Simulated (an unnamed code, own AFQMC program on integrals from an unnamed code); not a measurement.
**AlBr+ (quartet): AFQMC on the coupled-cluster ladder at distance Al1–Br2 = 3.406 Å, cc-pVDZ**

How near does AFQMC come to the top of the ladder for AlBr+ (quartet)?

Method: cc-pVDZ, frozen cores; program: unnamed code, Gaussian basis, and an in-house AFQMC program on its integrals; all values are calculated.

Plan: PBE (unrestricted); r2SCAN (unrestricted); PBE0 (unrestricted); B3LYP (unrestricted); wB97M-V (unrestricted); B2PLYP (unrestricted); CCSD(T) on UHF; CCSDT(Q) on UHF; Phaseless AFQMC, CISD trial on UHF; Phaseless AFQMC, single-determinant trial on UHF; Phaseless AFQMC, first-order trial on UHF.

2 further runs of the same task are left out: 2 that didn't finish. Runs told in other sessions of the task aren't counted.

### 1 The system

The geometry derives from a PBE0/def2-TZVP stationary point (not a proven minimum). One bond is set to the value named and the two fragments are kept rigid. No spin-orbit coupling is included. The filled d shell of Br may be among the frozen orbitals whatever the setting's name suggests.

2 atoms, charge 1, spin multiplicity 4.

Atoms are counted from 1 here; the program's logs count them from 0.

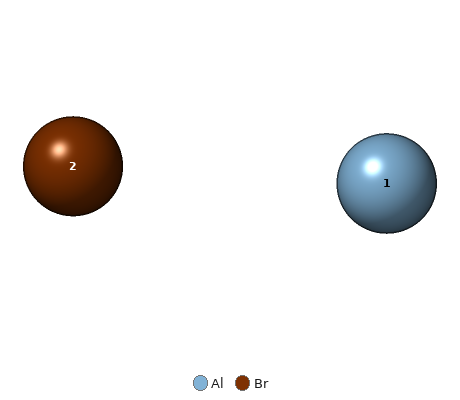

The geometry (aluminium light blue, bromine brown); atoms are numbered from 1 in the order of the file.

Geometry (Å):

```
Al    0.0000    0.0000    0.0000
Br    0.0000    0.0000    3.4060
```

### 2 PBE (unrestricted)

in.yaml reads:

```yaml
crystal:
  periodic: [false, false, false]
  atoms:
    - {symbol: Al, position_ang: [0.000000, 0.000000, 0.000000]}
    - {symbol: Br, position_ang: [0.000000, 0.000000, 3.406000]}
basis:
  gaussian: {orbitals: cc-pVDZ}
total_charge: 1
magnetization: {spin_polarized: true, initial_magnetization: 3}
hamiltonian: {xc: {name: PBE}}
output: {orbitals: {seedname: orbitals}}
```

Launch:

```bash
$ dft run in.yaml --threads 1 --pin off --events-out ev --progress --plain --max-ram 1382MiB
```

The program printed:

```text
Functional definition: PBE
  name "PBE"
  cite "Perdew, Burke & Ernzerhof, Phys. Rev. Lett. 77, 3865 (1996) doi:10.1103/PhysRevLett.77.3865"
  parent pbe
  parameter kappa = 0.804
  parameter beta = 0.06672455060314922
  exchange = pbe_x(kappa = kappa, mu = beta*pi^2/3)
  correlation = pbe_c(beta = beta)
497 factors; integrals over basis functions are off by at most 4.2e-4 eV
mean field evaluation 1: about -76612.7102 eV, gradient 1.6e1 eV
mean field evaluation 2: about -76562.1400 eV, gradient 6.0e1 eV
mean field evaluation 4: about -76614.4794 eV, gradient 8.5e0 eV
mean field evaluation 8: about -76615.5311 eV, gradient 1.3e-1 eV
mean field evaluation 16: about -76615.5314 eV, gradient 2.3e-5 eV
mean field evaluation 32: about -76615.1813 eV, gradient 1.9e0 eV
mean field evaluation 64: about -76615.2720 eV, gradient 2.4e-1 eV
mean field evaluation 96: about -76615.5058 eV, gradient 4.1e-1 eV
mean field evaluation 128: about -76615.1945 eV, gradient 1.2e0 eV
mean field -76615.53141999 eV, -2815.5688478123 hartree, gradient 6.4e-6 eV, S^2 3.753562; 11 other end points of the search recorded, 0 dependent functions left out
reference -76615.53145356 eV, -2815.5688490458 hartree; 25, 22 occupied and 20, 23 virtual orbitals, 497 factors
Total energy: -76615.53145356 eV, -2815.5688490458 hartree
```

Wall time 7.5 s (1 thread of Intel Xeon Platinum 8259CL at 2.50GHz (Skylake/Cascade Lake), shared host).

From the report: ⟨S²⟩ of the determinant 3.754 (pure quartet: 3.75).

### 3 r2SCAN (unrestricted)

Changes to in.yaml since step 2:

```diff
@@ -9,3 +9,2 @@
 magnetization: {spin_polarized: true, initial_magnetization: 3}
-hamiltonian: {xc: {name: PBE}}
-output: {orbitals: {seedname: orbitals}}
+hamiltonian: {xc: {name: r2SCAN}}
```

Same command.

The program printed (excerpt; [...] marks lines left out):

```text
Functional definition: r2SCAN
  name "r2SCAN"
  cite "Furness, Kaplan, Ning, Perdew & Sun, J. Phys. Chem. Lett. 11, 8208 (2020) doi:10.1021/acs.jpclett.0c02405"
  cite "Furness, Kaplan, Ning, Perdew & Sun, J. Phys. Chem. Lett. 11, 9248 (2020) doi:10.1021/acs.jpclett.0c03077"
  parent r2scan
[...]
497 factors; integrals over basis functions are off by at most 4.2e-4 eV
[...]
mean field -76628.59054587 eV, -2816.0487618364 hartree, gradient 2.6e-6 eV, S^2 3.758121; 13 other end points of the search recorded, 0 dependent functions left out
reference -76628.59055823 eV, -2816.0487622907 hartree; 25, 22 occupied and 20, 23 virtual orbitals, 497 factors
Total energy: -76628.59055823 eV, -2816.0487622907 hartree
```

It took 27 s on 1 thread of Intel Xeon Platinum 8259CL at 2.50GHz (Skylake/Cascade Lake), shared host.

From the report: ⟨S²⟩ of the determinant 3.758 (pure quartet: 3.75).

### 4 PBE0 (unrestricted)

Changes to in.yaml since step 3:

```diff
@@ -9,2 +9,3 @@
 magnetization: {spin_polarized: true, initial_magnetization: 3}
-hamiltonian: {xc: {name: r2SCAN}}
+hamiltonian: {xc: {name: PBE0}}
+output: {orbitals: {seedname: orbitals}}
```

Same command.

The program printed (excerpt; [...] marks lines left out):

```text
Functional definition: PBE0
  name "PBE0"
  cite "Adamo & Barone, J. Chem. Phys. 110, 6158 (1999) doi:10.1063/1.478522"
  cite "Perdew, Burke & Ernzerhof, Phys. Rev. Lett. 77, 3865 (1996) doi:10.1103/PhysRevLett.77.3865"
  parent pbe
[...]
497 factors; integrals over basis functions are off by at most 4.2e-4 eV
[...]
mean field -76618.53625236 eV, -2815.6792733651 hartree, gradient 6.2e-6 eV, S^2 3.756595; 5 other end points of the search recorded, 0 dependent functions left out
reference -76618.53627747 eV, -2815.6792742880 hartree; 25, 22 occupied and 20, 23 virtual orbitals, 497 factors
Total energy: -76618.53627747 eV, -2815.6792742880 hartree
```

Wall time 6 s (1 thread of Intel Xeon Platinum 8259CL at 2.50GHz (Skylake/Cascade Lake), shared host).

From the report: ⟨S²⟩ of the determinant 3.757 (pure quartet: 3.75).

### 5 B3LYP (unrestricted)

Changes to in.yaml since step 4:

```diff
@@ -9,3 +9,2 @@
 magnetization: {spin_polarized: true, initial_magnetization: 3}
-hamiltonian: {xc: {name: PBE0}}
-output: {orbitals: {seedname: orbitals}}
+hamiltonian: {xc: {name: B3LYP}}
```

Same command.

The program printed (excerpt; [...] marks lines left out):

```text
Functional definition: B3LYP
  name "B3LYP"
  cite "Stephens, Devlin, Chabalowski & Frisch, J. Phys. Chem. 98, 11623 (1994) doi:10.1021/j100096a001"
  cite "Becke, Phys. Rev. A 38, 3098 (1988) doi:10.1103/PhysRevA.38.3098"
  cite "Lee, Yang & Parr, Phys. Rev. B 37, 785 (1988) doi:10.1103/PhysRevB.37.785"
  cite "Vosko, Wilk & Nusair, Can. J. Phys. 58, 1200 (1980) doi:10.1139/p80-159"
[...]
497 factors; integrals over basis functions are off by at most 4.2e-4 eV
[...]
mean field -76631.02489032 eV, -2816.1382223449 hartree, gradient 3.0e-6 eV, S^2 3.755881; 8 other end points of the search recorded, 0 dependent functions left out
reference -76631.02508916 eV, -2816.1382296522 hartree; 25, 22 occupied and 20, 23 virtual orbitals, 497 factors
Total energy: -76631.02508916 eV, -2816.1382296522 hartree
```

Wall time 8 s (1 thread of Intel Xeon Platinum 8259CL at 2.50GHz (Skylake/Cascade Lake), shared host).

From the report: ⟨S²⟩ of the determinant 3.756 (pure quartet: 3.75).

### 6 wB97M-V (unrestricted)

Changes to in.yaml since step 5:

```diff
@@ -9,2 +9,3 @@
 magnetization: {spin_polarized: true, initial_magnetization: 3}
-hamiltonian: {xc: {name: B3LYP}}
+hamiltonian: {xc: {name: wB97M-V}}
+output: {orbitals: {seedname: orbitals}}
```

The command is unchanged.

The program printed (excerpt; [...] marks lines left out):

```text
Functional definition: wB97M-V
  name "wB97M-V"
  cite "Mardirossian & Head-Gordon, J. Chem. Phys. 144, 214110 (2016) doi:10.1063/1.4952647"
  cite "Becke, J. Chem. Phys. 107, 8554 (1997) doi:10.1063/1.475007"
  cite "Vydrov & Van Voorhis, J. Chem. Phys. 133, 244103 (2010) doi:10.1063/1.3521275"
  # Of w^i u^j: cxij and so on, Table III.
[...]
  gx(w, u) = 1 - cx + cx01*u + cx10*w
  gss(w, u) = css00 + css04*u^4 + css10*w + css20*w^2 + css43*w^4*u^3
  gos(w, u) = cos00 + cos10*w + (cos20 + cos21*u)*w^2 + (cos60 + cos61*u)*w^6
[...]
      + integral(e_c_pw_mod_opposite_spin*gos(b97_w_opposite, b97_u_opposite)) + vv10(b, c)
497 factors; integrals over basis functions are off by at most 4.2e-4 eV
117 factors; integrals over basis functions are off by at most 1.3e-5 eV
[...]
mean field -76625.16129982 eV, -2815.9227393686 hartree, gradient 5.7e-6 eV, S^2 3.756533; 6 other end points of the search recorded, 0 dependent functions left out
reference -76625.16133285 eV, -2815.9227405824 hartree; 25, 22 occupied and 20, 23 virtual orbitals, 497 factors
Total energy: -76625.16133285 eV, -2815.9227405824 hartree
```

Wall time 23 s (1 thread of Intel Xeon Platinum 8259CL at 2.50GHz (Skylake/Cascade Lake), shared host).

From the report: ⟨S²⟩ of the determinant 3.757 (pure quartet: 3.75).

### 7 B2PLYP (unrestricted)

Changes to in.yaml since step 6:

```diff
@@ -9,3 +9,3 @@
 magnetization: {spin_polarized: true, initial_magnetization: 3}
-hamiltonian: {xc: {name: wB97M-V}}
-output: {orbitals: {seedname: orbitals}}
+hamiltonian: {xc: {name: B2PLYP}}
+correlation: {electrons: outside_noble_gas}
```

The command is unchanged.

The program printed (excerpt; [...] marks lines left out):

```text
Functional definition: B2PLYP
  name "B2PLYP"
  cite "Grimme, J. Chem. Phys. 124, 034108 (2006) doi:10.1063/1.2148954"
  cite "Becke, Phys. Rev. A 38, 3098 (1988) doi:10.1103/PhysRevA.38.3098"
  cite "Lee, Yang & Parr, Phys. Rev. B 37, 785 (1988) doi:10.1103/PhysRevB.37.785"
[...]
497 factors; integrals over basis functions are off by at most 4.2e-4 eV
[...]
mean field -76613.92280511 eV, -2815.5097323059 hartree, gradient 4.0e-6 eV, S^2 3.759221; 10 other end points of the search recorded, 0 dependent functions left out
19 core orbitals not correlated: weight in the atoms' cores, before any rotation towards them, 1.000 or more for the frozen orbitals, at most 0.000 for the correlated occupied ones
reference -76613.92292999 eV, -2815.5097368951 hartree; 6, 3 occupied and 20, 23 virtual orbitals, 497 factors
second order -3.45967610 eV of doubles, -0.00000000 eV of singles
Total energy: -76614.85704254 eV, -2815.5440648980 hartree
```

Run time: 11 s. Hardware: 1 thread of Intel Xeon Platinum 8259CL at 2.50GHz (Skylake/Cascade Lake), shared host.

From the report: ⟨S²⟩ of the determinant 3.759 (pure quartet: 3.75).

### 8 CCSD(T) on UHF

Changes to in.yaml since step 7:

```diff
@@ -9,3 +9,2 @@
 magnetization: {spin_polarized: true, initial_magnetization: 3}
-hamiltonian: {xc: {name: B2PLYP}}
-correlation: {electrons: outside_noble_gas}
+correlation: {method: ccsd_t, electrons: outside_noble_gas, hamiltonian_folder: ham}
```

Launched as before.

The program printed (excerpt; [...] marks lines left out):

```text
Functional definition: HF
  name "HF"
  cite "Fock, Z. Phys. 61, 126 (1930) doi:10.1007/BF01340294"
  parent pbe
[...]
497 factors; integrals over basis functions are off by at most 4.2e-4 eV
[...]
mean field -76570.77892980 eV, -2813.9242241321 hartree, gradient 1.9e-6 eV, S^2 3.757853; 26 other end points of the search recorded, 0 dependent functions left out
determinant -76570.77892980 eV, -2813.9242241321 hartree, with singles and doubles -76573.97165034 eV, -2814.0415544478 hartree
determinant -76570.74272382 eV, -2813.9228935868 hartree, with singles and doubles -76573.93577297 eV, -2814.0402359786 hartree
determinant -76570.25152826 eV, -2813.9048424829 hartree, with singles and doubles -76573.50915374 eV, -2814.0245580113 hartree
determinant -76570.11600245 eV, -2813.8998620012 hartree, with singles and doubles -76573.20489750 eV, -2814.0133768005 hartree
[...]
determinant -76567.75105855 eV, -2813.8129519161 hartree, with singles and doubles -76571.64138195 eV, -2813.9559186639 hartree
determinant -76570.77892980 eV, -2813.9242241321 hartree, with singles and doubles -76573.97389025 eV, -2814.0416367631 hartree
determinant -76570.74272382 eV, -2813.9228935868 hartree, with singles and doubles -76573.93778655 eV, -2814.0403099764 hartree
determinant -76570.25152826 eV, -2813.9048424829 hartree, with singles and doubles -76573.51249879 eV, -2814.0246809397 hartree
19 core orbitals not correlated: weight in the atoms' cores, before any rotation towards them, 1.000 or more for the frozen orbitals, at most 0.000 for the correlated occupied ones
reference -76570.77892980 eV, -2813.9242241321 hartree; 6, 3 occupied and 20, 23 virtual orbitals, 497 factors
second order -2.69693449 eV of doubles, -0.00000000 eV of singles
cycle   1  -3.19495920 eV  change    1.3e-6 eV  update   5.4e-6
perturbative correction -0.05169388 eV, -0.0018997150 hartree
Total energy: -76574.02558288 eV, -2814.0435364321 hartree
```

Wall time 18 s (1 thread of Intel Xeon Platinum 8259CL at 2.50GHz (Skylake/Cascade Lake), shared host).

From the report: ⟨S²⟩ of the determinant 3.758 (pure quartet: 3.75); correlation -3.2467 eV; T1 0.027; largest double amplitude 0.04.

This run also writes the integrals to the folder ham.

(Continued in part 2 of 2.)
